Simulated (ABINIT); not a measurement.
# A GW chain in ABINIT: Bi2S2O (P4/nmm), part 3 of 3

Wanted: ground state, empty states, screening and self-energy for Bi2S2O (P4/nmm).

ABINIT 10.8.3; PBEsol and many-body steps on it, plane waves. Known limits of the many-body steps: not at the basis limit; no spin-orbit coupling; coarse k mesh.

So far. Step 4 (Empty states on the mesh, 4×4×1 mesh, 166 bands): On this mesh the gap is 0.940 eV. Step 5 (Screening, 4×4×1 mesh, 152 bands, screening to 81.6 eV): Local fields lower ε∞ by 7 %. On a Γ-centred mesh this coarse the value itself is usually too large, while a short band sum pulls it down.

### 6. Self-energy, 4×4×1 mesh, 152 bands, screening to 81.6 eV

The self-energy is evaluated for the states that the input lists, and the levels follow from it, in one-shot runs by the linearised quasiparticle equation.

This step: G0W0 on PBEsol, plane waves, norm-conserving pseudopotentials.

Contents of run.abi:

```
acell 3*1.0 Angstrom
rprim 
  3.954101390000 0.000000000000 0.000000000000
  0.000000000000 3.954101390000 0.000000000000
  0.000000000000 0.000000000000 14.050579580000
ntypat 3
znucl 83 16 8
natom 10
typat 1 1 1 1 2 2 2 2 3 3
xred 
  0.000000000000 0.500000000000 0.866495830000
  0.500000000000 0.000000000000 0.133504170000
  0.500000000000 0.000000000000 0.589093140000
  0.000000000000 0.500000000000 0.410906860000
  0.500000000000 0.000000000000 0.894313410000
  0.000000000000 0.500000000000 0.105686590000
  0.000000000000 0.500000000000 0.687487520000
  0.500000000000 0.000000000000 0.312512480000
  0.000000000000 0.000000000000 0.500000000000
  0.500000000000 0.500000000000 0.500000000000
pp_dirpath "pseudos"
pseudos "Bi.upf, S.upf, O.upf"
ecut 42
ngkpt 4 4 1
nshiftk 1
shiftk 0 0 0
kptopt 1
chksymbreak 0
istwfk *1
occopt 1
irdwfk 1
optdriver 4
nband 152
gwcalctyp 0
ecutsigx 42
symsigma 1
nkptgw 2
kptgw 
  0.5000000000 0.0000000000 0.0000000000
  0.0000000000 0.0000000000 0.0000000000
bdgw 
  63 66
  63 66
ecuteps 3
irdscr 1
ppmodel 1
indata_prefix "in"
outdata_prefix "out"
tmpdata_prefix "tmp"
```

The run is started by

```bash
$ OMP_NUM_THREADS=1 mpirun -n 4 abinit run.abi > log
```

Numbers of over 12 decimals in the logs are rounded to 6 here.

The log of the run:

```text
.Version 10.8.3 of ABINIT. v10.8.2 released Aug 2026.

 Symmetries : space group P4/n m m (#129); Bravais tP (primitive tetrag.)
[... echo of the input left out ...]
== DATASET  1 ==================================================================
-   mpi_nproc: 4, omp_nthreads: 1 (-1 if OMP is not activated)

--- !DatasetInfo
iteration_state: {dtset: 1, }
dimensions: {natom: 10, nkpt: 6, mband: 152, nsppol: 1, nspinor: 1, nspden: 1, mpw: 19392, }
cutoff_energies: {ecut:  42.0, pawecutdg:  -1.0, }
electrons: {nelect:   1.28000000E+02, charge:   0.00000000E+00, occopt:   1.00000000E+00, tsmear:   1.00000000E-02, }

 SIGMA: Calculation of the GW corrections

 Based on a program developped by R.W. Godby, V. Olevano, G. Onida, and L. Reining.
 Incorporated in ABINIT by V. Olevano, G.-M. Rignanese, and M. Torrent.
.Using double precision arithmetic ; gwpc =  8

[... cell and pseudopotentials left out ...]
--------------------------------------------------------------------------------

 ==== K-mesh for the wavefunctions ====
 Number of points in the irreducible wedge :     6
[... list of points left out ...]
 Together with 16 symmetry operations and time-reversal symmetry
 yields    16 points in the full Brillouin Zone.

 ==== Q-mesh for screening function ====
 Number of points in the irreducible wedge :     6
[... list of points left out ...]
 Together with 16 symmetry operations and time-reversal symmetry
 yields    16 points in the full Brillouin Zone.

 vcoul_init : cutoff-mode = AUXILIARY_FUNCTION
 q-points for optical limit:   1
     1)      0.000010    0.000020    0.000030
 setmesh: FFT mesh size selected  =    48x   48x  160
          total number of points  =       368640

 Number of electrons calculated from density =  128.0000; Expected =  128.0000
 average of density, n =  0.086342
 r_s =    1.4036
 omega_plasma =   28.3444 [eV]

 === KS Band Gaps ===
  >>>> For spin  1
   Minimum direct gap =   0.9403 [eV], located at k-point      :   0.5000  0.0000  0.0000
   Fundamental gap    =   0.9403 [eV], Top of valence bands at :   0.5000  0.0000  0.0000
                                       Bottom of conduction at :   0.5000  0.0000  0.0000
 SIGMA fundamental parameters:
 PLASMON POLE MODEL  1
 number of plane-waves for SigmaX                19313
 number of plane-waves for SigmaC and W            357
 number of plane-waves for wavefunctions         19313
 number of bands                                   152
 number of independent spin polarizations            1
 number of spinorial components                      1
 number of k-points in IBZ                           6
 number of q-points in IBZ                           6
 number of symmetry operations                      16
 number of k-points in BZ                           16
 number of q-points in BZ                           16
 number of frequencies for dSigma/dE                 9
 frequency step for dSigma/dE [eV]                0.25
 number of omega for Sigma on real axis              0
 max omega for Sigma on real axis  [eV]           0.00
 zcut for avoiding poles [eV]                     0.10

 EPSILON^-1 parameters (SCR file):
 dimension of the eps^-1 matrix on file            357
 dimension of the eps^-1 matrix used               357
 number of plane-waves for wavefunctions         19313
 number of bands                                   152
 number of q-points in IBZ                           6
 number of frequencies                               2
 number of real frequencies                          1
 number of imag frequencies                          1

 matrix elements of self-energy operator (all in [eV])

 Perturbative Calculation

--- !SelfEnergy_ee
iteration_state: {dtset: 1, }
kpoint     : [   0.500,    0.000,    0.000, ]
spin       : 1
KS_gap     :    0.940
QP_gap     :    1.248
Delta_QP_KS:    0.308
data: !SigmaeeData |
     Band     E0 <VxcDFT>   SigX SigC(E0)      Z dSigC/dE  Sig(E)    E-E0       E
       63   6.657 -13.843 -15.195   1.856   0.788  -0.269 -13.445   0.398   7.055
       64   6.657 -13.843 -15.195   1.856   0.788  -0.269 -13.445   0.398   7.055
       65   7.598 -12.460  -9.380  -2.201   0.802  -0.248 -11.755   0.705   8.303
       66   7.598 -12.460  -9.380  -2.201   0.802  -0.248 -11.755   0.705   8.303

--- !SelfEnergy_ee
iteration_state: {dtset: 1, }
kpoint     : [   0.000,    0.000,    0.000, ]
spin       : 1
KS_gap     :    2.142
QP_gap     :    2.905
Delta_QP_KS:    0.762
data: !SigmaeeData |
     Band     E0 <VxcDFT>   SigX SigC(E0)      Z dSigC/dE  Sig(E)    E-E0       E
       63   5.882 -13.172 -16.354   3.227   0.767  -0.304 -13.138   0.035   5.917
       64   5.882 -13.172 -16.354   3.227   0.767  -0.304 -13.138   0.035   5.917
       65   8.024 -12.023  -8.209  -2.836   0.815  -0.227 -11.226   0.797   8.821
       66   8.773 -12.094  -8.091  -2.871   0.812  -0.231 -11.175   0.920   9.693

== END DATASET(S) ==============================================================
================================================================================

 -outvars: echo values of variables after computation  --------
           etotal      0.0000000000E+00
            nband         152
             nkpt           6
          spgroup         129
 [... the other variables as echoed above ...]

 Calculation completed.
```

Wall time 24 s (4 MPI ranks of Arm Neoverse V2, shared host); peak memory 3.5 GiB; 96 s of CPU time.

This step gave:

- G0W0 gap on the points computed: 1.248 eV
- starting gap on the mesh: 0.9404 eV
- k of the valence top: 0.5, 0, 0
- k of the conduction bottom: 0.5, 0, 0
- Z at the valence top: 0.788
- Z at the conduction bottom: 0.802
- least direct G0W0 gap on the computed points: 1.248 eV

The gap on the mesh goes from 0.94 eV to 1.25 eV, a correction of +0.31 eV.

Limits: finite bands, cutoff and mesh; no spin-orbit coupling; coarse k mesh. v1 is the top filled band, c1 the lowest empty one. The levels before and after the correction (eV, zero at the valence-band top of each column):

```tsv
	conduction bottom	valence top
Kohn-Sham	0.94	0.00
G0W0	1.25	0.00
```

```tsv
	level	energy (eV)
Kohn-Sham	(0.5 0 0) v2-v1	0.000
Kohn-Sham	(0.5 0 0) c1-c2	0.940
G0W0	(0.5 0 0) v2-v1	0.000
G0W0	(0.5 0 0) c1-c2	1.248
```

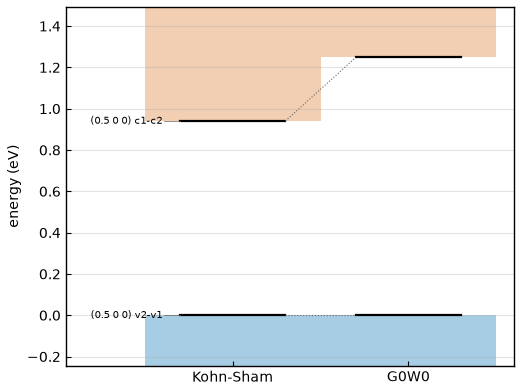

Levels before and after the correction. Shaded: valence and conduction bands.

### 7. Where the time went

Times are wall times on 4 MPI ranks of Arm Neoverse V2, shared host, good to a factor of about two.

```tsv
step	time	share	memory (GiB)
ground state	2.7 min	14 %	0.77
bands along the symmetry lines	6.3 min	33 %	1.1
empty states on the mesh	4.6 min	24 %	0.73
screening	5.1 min	27 %	4.7
self-energy	24 s	2 %	3.5
```

### 8. Summary of results

```yaml
pbesol_gap: 0.94 eV, direct
g0w0_gap_on_the_mesh: 1.25 eV
gw_settings: 4×4×1 mesh, 152 bands, screening to 81.6 eV, Godby-Needs plasmon pole
known_limits: not at the basis limit; no spin-orbit coupling; coarse k mesh
```

**Reading.** G0W0 moves the gap on the mesh from 0.94 eV to 1.25 eV (+0.31 eV), with Z of 0.79 and 0.80 at the edges. Local fields lower the RPA ε∞ on this mesh from 26.97 to 24.97; a Γ-centred mesh this coarse tends to raise both, most where the direct gap is narrow, while a short band sum lowers them. Only 2 of the mesh's irreducible points were corrected, so a valley elsewhere could overtake. Bands and cutoff are finite, so the gap is not at the basis limit. The miss can reach some tenths of an eV and take either sign; the mesh is an error of its own. In the G0W0 run levels were corrected at 2 k points alone, so a gap called «on the mesh» is the least over those, and an edge elsewhere would be missed. The 4×4×1 mesh is coarse for this cell, which bears on the long-range parts of exchange and screening. Where an edge is built on 6p states of lead, bismuth or thallium, scalar-relativistic gaps usually stand too wide, by a few tenths to over one eV. The many-body steps are scalar-relativistic: spin-orbit coupling is not in them.

[Paths, hosts, dates, memory and timing lines, banners, echoed tables and standing remarks are left out of the program output.]

[Logs are printed without paths, hosts, clocks, repeated set-up lines and the standing remarks that a program may print on its own settings, such as how far it seeks lower states.]

[Runs of the session that timed out or met a known fault of the program may be left out.]

[Hosts, paths, dates, database ids (printed as entryN), source tags and the programs' standing remarks are cut or masked in the printed files.]

[G0W0 gaps are taken among the corrected bands and points alone; a level outside them can change the order at an edge.]

[Where the unnamed code stands beside ABINIT at settings called matched, ABINIT's density can come from a denser mesh and the files from another edition; pairs whose starting gaps differed by over 0.03 eV were left out, so agreement reads better than it is.]
